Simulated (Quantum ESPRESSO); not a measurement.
# Bands of CdSe along high-symmetry lines

CdSe, cubic, space group F4̄3m (No. 216), a = 6.050 Å. The plot shows bands calculated in Quantum ESPRESSO with the PBE functional and spin–orbit coupling (a plane-wave cutoff of 1415 eV). Dots are the computed points. Zero is the top of the valence band.

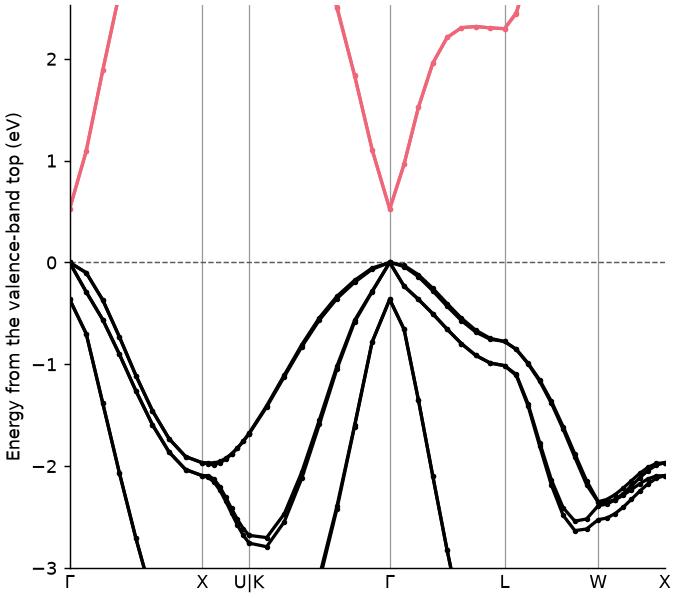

## Questions

1. Where on the path is the highest filled state?
2. Where does the lowest empty state lie?
3. Is the gap on this path direct, and how large is it?

## Answers

1. At Γ.
2. At Γ.
3. Direct, 0.52 eV.

PBE as a rule gives too small a gap, so the measured one is probably larger.

Wall times in the study that this comes from, which may hold more runs than are used here (Quantum ESPRESSO's pw.x, PBE, spin-orbit, CdSe, 2 atoms, cutoff 104 Ry), all on 4 MPI ranks of Arm Neoverse V1, shared host:

| run | k-mesh | wall time |
| --- | --- | --- |
| SCF | 6×6×6 | 78 s |
| bands at fixed density | – | 60 s |

Each time is that of one step. Some steps read the files of earlier runs, which need not all be listed here.

[This study's Quantum ESPRESSO runs used version 7.5.]
